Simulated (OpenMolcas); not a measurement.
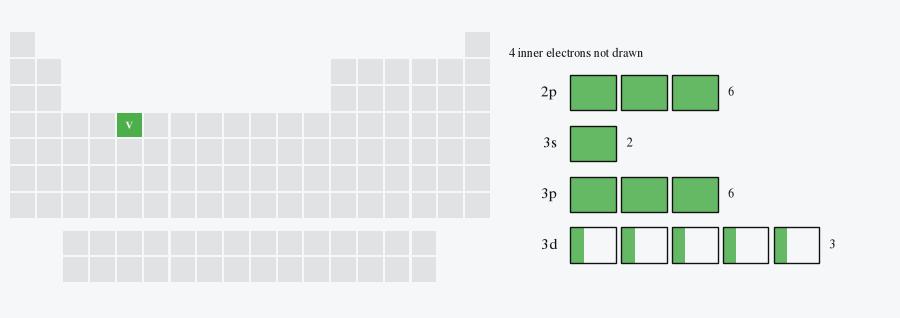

Figure 1. Left, the place of vanadium in the periodic table; right, the outer shells of the leading configuration of the lowest level: a box for each of the 2l + 1 orbitals, shaded by the share of the shell that is filled, with the electron count at the right.

# V²⁺: multiconfigurational calculation

System: V²⁺, among 3 point charges of −1.5 e at 2.01 Å, trigonal planar (D3h), whose field is part of the energies.
Method: state-averaged SS-CASPT2, IPEA shift 0.25, imaginary shift 0.1 hartree, closed shells 3s 3p correlated, active space 3 electrons in the shell 3d, basis ANO-RCC-VDZP, DKH2 scalar Hamiltonian, spin-orbit coupling by RASSI with atomic mean-field integrals (OpenMolcas).

Results in brief:

| quantity | value |
| --- | --- |
| outcome | converged; degenerate states are split by up to 212 cm⁻¹ |
| energy of the lowest spin-free term | −950.06866 hartree |
| energy of the lowest spin-orbit level | −950.06876 hartree |
| CASPT2 correlation energy | −0.2505 hartree |
| largest spread among components of a term | 211.9 cm⁻¹ |
| lowest reference weight | 0.919 |
| hardware | 1 thread of Arm Neoverse V1, 24 GiB of memory available, shared host |
| wall time | 7.1 s |

Notes:

The components of ⁴E, which symmetry makes degenerate, are split by 212 cm⁻¹ in CASPT2, and those of 2 more by over 50 cm⁻¹. This is an artefact; the levels of such states rest on averages and are uncertain by about as much. To bear in mind: point charges lack covalency, field too small at true ligand charges.

The input:
```
&GATEWAY
Coord
1

V 0.0 0.0 0.0
Basis=ANO-RCC-VDZP
Group=NoSym
NoMove
AngMom=0.0 0.0 0.0
AMFI
XField
3 Angstrom 0
2.010000 0.000000 0.000000 -1.500000
-1.005000 1.740711 0.000000 -1.500000
-1.005000 -1.740711 0.000000 -1.500000
&SEWARD
&RASSCF
FileOrb=start.orb
Symmetry=1
Spin=4
nActEl=3 0 0
Inactive=9
Ras2=5
CIRoot=10 10 1
SDav=10
CIMx=300
Iter=120 100
PrWF=0.3
OrbListing=Nothing
MaxOrb=0
>>> COPY $Project.JobIph JOB001
&RASSCF
FileOrb=start.orb
Symmetry=1
Spin=2
nActEl=3 0 0
Inactive=9
Ras2=5
CIRoot=40 40 1
SDav=40
CIMx=300
Iter=120 100
PrWF=0.3
OrbListing=Nothing
MaxOrb=0
>>> COPY $Project.JobIph JOB002
&RASSI
NrOfJobIphs=2 10 40
1 2 3 4 5 6 7 8 9 10
1 2 3 4 5 6 7 8 9 10 11 12 13 14 15 16 17 18 19 20 21 22 23 24 25 26 27
28 29 30 31 32 33 34 35 36 37 38 39 40
IphNames
JOB001
JOB002
EJob
SpinOrbit
DIPRint=1.0
SOCoupling=1000.0
Subsets=2
Property=9
'ANGMOM' 1 'ANGMOM' 2 'ANGMOM' 3 'MLTPL  1' 1 'MLTPL  1' 2 'MLTPL  1' 3
'AMFI' 1 'AMFI' 2 'AMFI' 3
SOProperty=3
'ANGMOM' 1 'ANGMOM' 2 'ANGMOM' 3
>>> COPY JOB001 $Project.JobIph
&CASPT2
Multistate=10 1 2 3 4 5 6 7 8 9 10
NoMult
Frozen=5
IPEA=0.25
Imaginary=0.1
MaxIter=60
WThr=0.0 0.3 0.05
PrWF=0.5
NoMix
>>> COPY JOB002 $Project.JobIph
&CASPT2
Multistate=40 1 2 3 4 5 6 7 8 9 10 11 12 13 14 15 16 17 18 19 20 21 22
23 24 25 26 27 28 29 30 31 32 33 34 35 36 37 38 39 40
NoMult
Frozen=5
IPEA=0.25
Imaginary=0.1
MaxIter=60
WThr=0.0 0.3 0.05
PrWF=0.5
NoMix
```

The file start.orb holds starting orbitals from an earlier step. A driver script formed the levels outside the program, from RASSI's spin-orbit matrix and the CASPT2 energies (for multi-state variants, the effective Hamiltonian), averaged over the components of each term or state. The log and the time are those of the CASPT2 step.

Launched with:
```bash
OMP_NUM_THREADS=1 MOLCAS_MEM=1689 MOLCAS_PROJECT=a pymolcas a.inp > a.log  # once for each step of the input, in one work folder
```

Output (extracts):
```
--- CASPT2 ---
Orbital specifications:
      -----------------------

      Symmetry species                           1
                                                 a
      Frozen orbitals                            5
      Inactive orbitals                          4
      Active orbitals                            5
      Secondary orbitals                        20
      Deleted orbitals                           0
      Number of basis functions                 34
Type of calculation                        SS-CASPT2
      Fock operator                              state-specific
      IPEA shift                                 0.25
      Real shift                                 0.00
      Imaginary shift                            0.10
      The input orbitals will be transformed to quasi-canonical
Reference energy:        -949.8181259544
      E2 (Non-variational):      -0.2484446546
      Shift correction:          -0.0006008728
      E2 (Variational):          -0.2490455275
      Total energy:            -950.0671714818
      Residual norm:              0.0000001634
      Reference weight:           0.93960
      Contributions to the CASPT2 correlation energy
      Active & Virtual Only:         -0.0227037917
      One Inactive Excited:          -0.1032753550
      Two Inactive Excited:          -0.1224655079
Reference energy:        -949.8180567344
      E2 (Non-variational):      -0.2485337603
      Shift correction:          -0.0006302196
      E2 (Variational):          -0.2491639798
      Total energy:            -950.0672207142
      Residual norm:              0.0000001608
      Reference weight:           0.93912
      Contributions to the CASPT2 correlation energy
      Active & Virtual Only:         -0.0228045142
      One Inactive Excited:          -0.1032629688
      Two Inactive Excited:          -0.1224662772
::    CASPT2 Root  1     Total energy:   -950.06717148
::    CASPT2 Root  2     Total energy:   -950.06722071
::    CASPT2 Root  3     Total energy:   -950.06866109
::    CASPT2 Root  4     Total energy:   -950.05366016
::    CASPT2 Root  5     Total energy:   -950.05365219
::    CASPT2 Root  6     Total energy:   -950.04174739
::    CASPT2 Root  7     Total energy:   -950.04078173
::    CASPT2 Root  8     Total energy:   -950.00322722
::    CASPT2 Root  9     Total energy:   -949.96376585
::    CASPT2 Root 10     Total energy:   -949.96376616
--- CASPT2 ---
Orbital specifications:
      -----------------------

      Symmetry species                           1
                                                 a
      Frozen orbitals                            5
      Inactive orbitals                          4
      Active orbitals                            5
      Secondary orbitals                        20
      Deleted orbitals                           0
      Number of basis functions                 34
Type of calculation                        SS-CASPT2
      Fock operator                              state-specific
      IPEA shift                                 0.25
      Real shift                                 0.00
      Imaginary shift                            0.10
      The input orbitals will be transformed to quasi-canonical
Reference energy:        -949.7574501803
      E2 (Non-variational):      -0.2629702003
      Shift correction:          -0.0006551151
      E2 (Variational):          -0.2636253154
      Total energy:            -950.0210754956
      Residual norm:              0.0000009265
      Reference weight:           0.93244
      Contributions to the CASPT2 correlation energy
      Active & Virtual Only:         -0.0330348647
      One Inactive Excited:          -0.1057029110
      Two Inactive Excited:          -0.1242324246
Reference energy:        -949.7574501802
      E2 (Non-variational):      -0.2629704878
      Shift correction:          -0.0006549230
      E2 (Variational):          -0.2636254108
      Total energy:            -950.0210755910
      Residual norm:              0.0000009262
      Reference weight:           0.93244
      Contributions to the CASPT2 correlation energy
      Active & Virtual Only:         -0.0330339090
      One Inactive Excited:          -0.1057043429
      Two Inactive Excited:          -0.1242322358
::    CASPT2 Root  1     Total energy:   -950.02107550
::    CASPT2 Root  2     Total energy:   -950.02107559
::    CASPT2 Root  3     Total energy:   -950.01637120
::    CASPT2 Root  4     Total energy:   -950.01687012
::    CASPT2 Root  5     Total energy:   -950.01729854
::    CASPT2 Root  6     Total energy:   -950.01278551
::    CASPT2 Root  7     Total energy:   -950.01094973
::    CASPT2 Root  8     Total energy:   -950.01027220
::    CASPT2 Root  9     Total energy:   -949.99744376
::    CASPT2 Root 10     Total energy:   -949.99744313
::    CASPT2 Root 11     Total energy:   -950.00483507
::    CASPT2 Root 12     Total energy:   -950.00494248
::    CASPT2 Root 13     Total energy:   -950.00594223
::    CASPT2 Root 14     Total energy:   -950.00597818
::    CASPT2 Root 15     Total energy:   -949.98586559
::    CASPT2 Root 16     Total energy:   -949.98580894
::    CASPT2 Root 17     Total energy:   -949.97952324
::    CASPT2 Root 18     Total energy:   -949.97961951
::    CASPT2 Root 19     Total energy:   -949.97785834
::    CASPT2 Root 20     Total energy:   -949.97836233
::    CASPT2 Root 21     Total energy:   -949.97122743
::    CASPT2 Root 22     Total energy:   -949.97703171
::    CASPT2 Root 23     Total energy:   -949.97701053
::    CASPT2 Root 24     Total energy:   -949.96324219
::    CASPT2 Root 25     Total energy:   -949.94949388
::    CASPT2 Root 26     Total energy:   -949.94966876
::    CASPT2 Root 27     Total energy:   -949.92580923
::    CASPT2 Root 28     Total energy:   -949.92581211
::    CASPT2 Root 29     Total energy:   -949.92029008
::    CASPT2 Root 30     Total energy:   -949.92071595
```

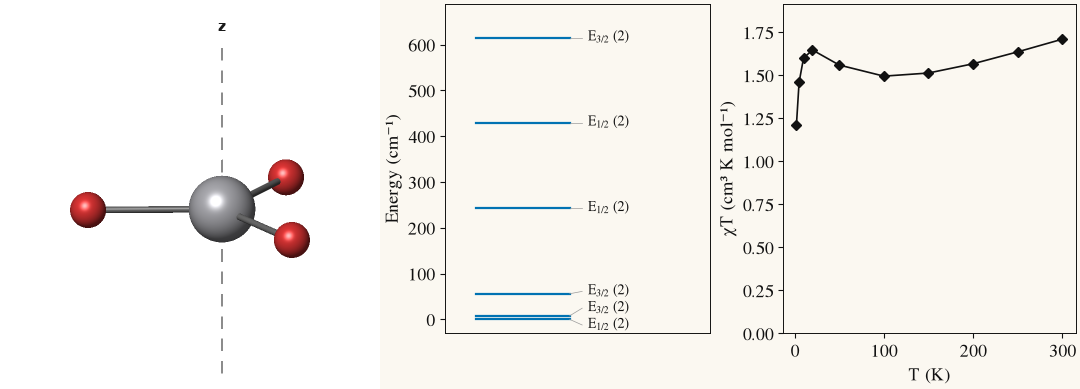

Figure 2. V²⁺ (3d³) among 3 point charges of −1.5 e at 2.01 Å, arranged as: trigonal planar (D3h), with its levels and susceptibility. Labels give the representation in O, Td, D4 or D3 as the site allows (double group for half-integer spin) where it could be assigned and, in brackets, the degeneracy; spin-free states, where drawn, share the zero of the spin-orbit levels. Powder susceptibility by Van Vleck's formula. The ground level is E₁/₂, a Kramers doublet, 100 % from states of spin multiplicity 4. Its principal g values are 2.00, 3.69 and 3.69, easy-plane. The next level lies at 7.7 cm⁻¹ (E₃/₂). χT is 1.21 cm³ K mol⁻¹ at 2 K and 1.71 at 300 K, an effective moment of 3.70 μB.
